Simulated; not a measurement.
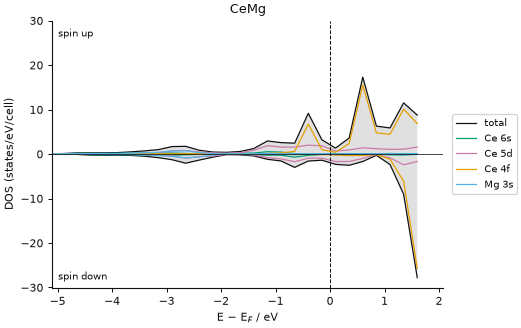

Density of states. Energies are counted from the Fermi level. The partial curves are projected on Löwdin-orthogonalised atomic shells. Spin-down states are drawn negative.

System: CeMg, space group Pm-3m (No. 221), 4 atoms in the cell, a database entry, rescaled.

```yaml
crystal:
  lattice:
    - [3.93283, 0.00000, 0.00000]
    - [0.00000, 7.86567, 0.00000]
    - [0.00000, 0.00000, 3.93283]
  atoms:
    - { symbol: Mg, position: [0.00000, 0.00000, 0.00000] }
    - { symbol: Mg, position: [0.00000, 0.50000, 0.00000] }
    - { symbol: Ce, position: [0.50000, 0.25000, 0.50000] }
    - { symbol: Ce, position: [0.50000, 0.75000, 0.50000] }
```

DFT with r2SCAN, PAW plane waves, spin-polarised, 6×3×6 k mesh, 500 eV cutoff, Fermi-Dirac smearing of 0.1 eV.

Metal or insulator, and how many states lie at the Fermi level?

Answer. It is a metal. The density of states at the Fermi level isn't well fixed here: it changes fast, and within 0.3 eV it runs from 3.7 to 8.3 per eV and cell.

Which states dominate at the Fermi level?

Answer. By projected weight, the states within 0.3 eV of the Fermi level are Ce 5d (70 %) and Ce 4f (25 %).

The run may have settled in a state above the lowest, so this need not be the ground state.

The run behind this (4 atoms in its input) took 8.7 min on one thread (processor not recorded). The program was a development build.
